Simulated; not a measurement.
Single-point calculation of Ni2H3 (charge +1)

The run: single-point calculation of Ni2H3, charge +1. Method and program: RKS wPBEh/STO-3G.

Some settings of this run were made unusual or wrong on purpose. The geometry comes from this level: PBE0-D4/def2-TZVP.

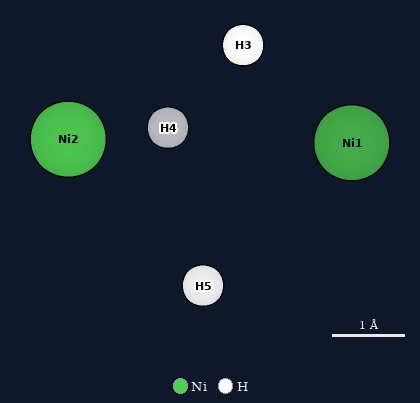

Fig. 1: The structure as given in the input (ball-and-stick view, seen at a tilt; atoms are numbered from 1 in the order of the input).

**Input file**
```yaml
crystal:
  periodic: [false, false, false]
  atoms:
    - {symbol: Ni, position_ang: [-1.884050, -0.364214, 1.104826]}
    - {symbol: Ni, position_ang: [1.850375, 0.266906, -0.604952]}
    - {symbol: H, position_ang: [-0.473548, 1.939666, -0.102484]}
    - {symbol: H, position_ang: [0.763057, -0.755405, 1.377060]}
    - {symbol: H, position_ang: [-0.306350, -1.196670, -1.581985]}
basis:
  gaussian: {orbitals: STO-3G}
total_charge: 1
hamiltonian: {xc: {name: wPBEh}}
scf: {omitted_lower_state_checks: [starts]}
```

Hardware: 4 threads of Arm Neoverse V2, 95 GiB of memory available, shared host.

Run as:
```bash
dft run in.yaml --threads 4 --pin off --events-out ev --progress --plain --max-ram 3916MiB
```

**Log**
```
Functional definition: wPBEh
  name "wPBEh"
  cite "Heyd, Scuseria & Ernzerhof, J. Chem. Phys. 118, 8207 (2003) doi:10.1063/1.1564060"
  cite "Krukau, Vydrov, Izmaylov & Scuseria, J. Chem. Phys. 125, 224106 (2006) doi:10.1063/1.2404663"
  cite "Heyd & Scuseria, J. Chem. Phys. 120, 7274 (2004) doi:10.1063/1.1668634"
  cite "Ernzerhof & Perdew, J. Chem. Phys. 109, 3313 (1998) doi:10.1063/1.476928"
  cite "Perdew, Burke & Ernzerhof, Phys. Rev. Lett. 77, 3865 (1996) doi:10.1103/PhysRevLett.77.3865"
  parent pbe
  parameter a = 0.25
  parameter omega = 0.11/bohr
  exchange = wpbe_x - a*pbe_x_sr(omega) + a*exact_x_sr(omega)
  correlation = pbe_c
these checks for a lower state are left out or cut short: starts
329 factors; integrals over basis functions are off by at most 1.2e-3 eV
50 factors; integrals over basis functions are off by at most 1.0e-6 eV
mean field evaluation 1: about -80324.9840 eV, gradient 2.8e1 eV
mean field evaluation 2: about -80934.3546 eV, gradient 9.7e1 eV
mean field evaluation 4: about -80936.7700 eV, gradient 9.6e1 eV
mean field evaluation 8: about -80937.7208 eV, gradient 9.6e1 eV
mean field evaluation 16: about -81170.9095 eV, gradient 1.2e1 eV
mean field evaluation 32: about -81172.8473 eV, gradient 6.2e-1 eV
mean field evaluation 64: about -81172.9760 eV, gradient 6.4e-3 eV
mean field -81172.97598845 eV, -2983.0518465564 hartree, gradient 9.7e-6 eV, S^2 0.000000; 0 other end points of the search recorded, 0 dependent functions left out
reference -81172.97601888 eV, -2983.0518476744 hartree; 29, 29 occupied and 10, 10 virtual orbitals, 329 factors
Total energy: -81172.97601888 eV, -2983.0518476744 hartree
Checks for a lower state left out: starts
```

**Outcome**

| quantity | value |
| --- | --- |
| outcome | converged |
| total energy | −81172.9760 eV |
| SCF solution under orbital rotations | stable |
| wall time | 3 s (CPU time 11 s) |
| peak memory | 0.29 GiB |

**What went wrong**

A setting was made wrong on purpose: the coordinates are scaled as if typed in the wrong unit. The program still converged, but the numbers can't be taken as results for the intended system.
